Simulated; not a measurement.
# Valence band of 1T-NiO₂ trilayer at several photon energies

1T-NiO₂ trilayer, with a = 2.799 Å in the plane. Calculated with the PBEsol+U functional (a plane-wave cutoff of 420 eV and 12 × 12 × 1 k-points). An effective U acts on Ni d (6.2 eV). Each shell's density of states is weighted with its atomic cross section and its angular factor (linearly polarised light, analyser at 0°) and broadened (Gaussian of 0.6 eV, Lorentzian of 0.2 eV growing by 0.05 eV per eV of depth). Atoms further below the surface count less.

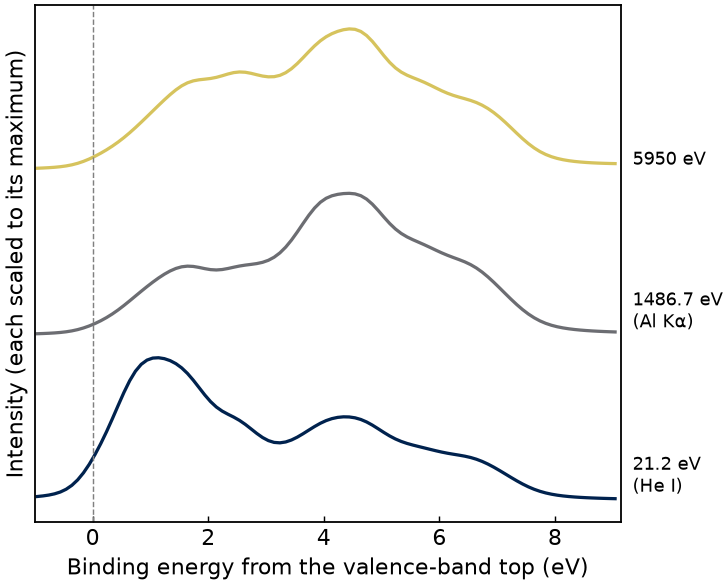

Shares of the plotted intensity:

| photon energy | O 2p (%) | Ni 3d (%) | O 2s (%) | Ni 4s (%) |
| --- | --- | --- | --- | --- |
| 21.2 eV (He I) | 93 | 7 | 0 | 0 |
| 1486.7 eV (Al Kα) | 7 | 84 | 7 | 2 |
| 5950 eV | 5 | 52 | 25 | 17 |

The strongest peak in the plot lies at 1.1 eV for 21.2 eV photons and at 4.4 eV for 1486.7 eV photons. Ni 3d gives 7 % of the plotted intensity at 21.2 eV and 52 % at 5950 eV. Another strong line lies outside the plot: O 2s at 17.1 eV (with 1486.7 and 5950 eV photons).

The levels are Kohn–Sham ones, so measured peaks can lie elsewhere, and satellites and background are missing.

Measured cost: 40 s on 4 threads of Arm Neoverse V1, shared host (SCF, states at listed k-points and DOS, PBEsol+U, spin-polarised, NiO2, 9 atoms, k-mesh 12×12×1, cutoff 420 eV).
